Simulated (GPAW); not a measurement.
# Energy loss in LiF at growing momentum

Griceite (LiF), space group Fm3̄m (No. 225); a = 4.028 Å. GPAW computed the loss function with PBE in the random-phase approximation, with local fields, on 15 × 15 × 15 k-points and with Lorentzian lines of 0.40 eV full width. Each curve belongs to one momentum that the fast electron hands over, and is widened by a Gaussian of 0.8 eV, much as a spectrometer would do.

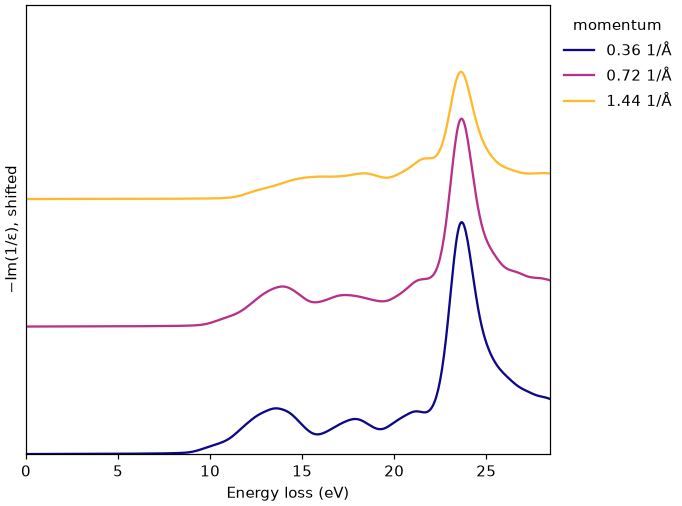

```
momentum (1/Å)  highest point (eV)  its height
          0.36                23.7        2.16
          0.72                23.7        1.94
          1.44                23.7        1.19
```

The highest point hardly moves, staying within 0.1 eV, while its height goes from 2.16 to 1.19. The momentum points along a body diagonal of the cube.

Small ripples in the curves can come from the mesh. PBE's too small a gap and the missing excitons shift and reshape the losses near the onset.

Measured cost of this study's runs, whether or not they are used above (GPAW, PBE, LiF, 2 atoms, cutoff 500 eV), all on 1 thread of Arm Neoverse V1, shared host:

| run | k-mesh | local-field cutoff | wall time |
| --- | --- | --- | --- |
| SCF | 10×10×10 | – | 4.4 s |
| states at fixed density | 15×15×15 | – | 16 s |
| loss spectrum | 15×15×15 | 60 eV | 14 s |

Each time is that of one step. Some steps read the files of earlier runs, which need not all be listed here.
